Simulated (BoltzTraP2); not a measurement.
# O₂: the thermopower peaks and the band gap

O₂, monoclinic, space group P2/c (No. 13); a = 3.988 Å, b = 3.913 Å, c = 2.944 Å and β = 111.5°. Bands from the unnamed code with LDA, interpolated and summed by BoltzTraP2 with a constant relaxation time.

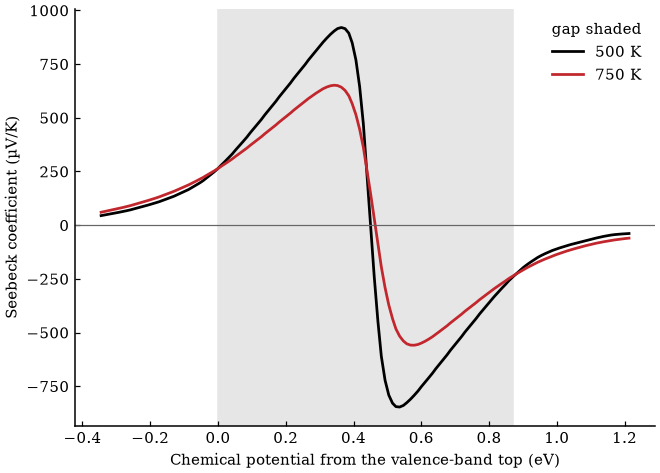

At 500 K S reaches 920 µV/K on the hole side of the gap and −847 µV/K on the electron side. It passes through zero at 0.45 eV, where the parts of holes and electrons cancel, close to the middle of the gap. The rule of Goldsmid and Sharp, E_g ≈ 2e|S|T at the largest |S|, gives 0.92 eV; the gap of these bands is 0.87 eV. LDA tends to make gaps too small, and the peaks with them. The run says nothing on whether this crystal structure is the stable one.

Values given without a source come from calculations.

Wall times in the study that this comes from, which may hold more runs than are used here (LDA, O, 4 atoms), all on 2 threads of Arm Neoverse V2, shared host:

| program | run | k-mesh | cutoff | dense mesh | wall time |
| --- | --- | --- | --- | --- | --- |
| unnamed code | cell relaxation | 8×8×10 | 420 eV | – | 53 s |
| unnamed code | SCF, dense-mesh levels and bands, from a saved state | 8×8×10 | 420 eV | 10×10×12 | 7.3 s |
| BoltzTraP2 | BoltzTraP2 interpolation and integration | – | – | 10×10×12 | 3.2 s |
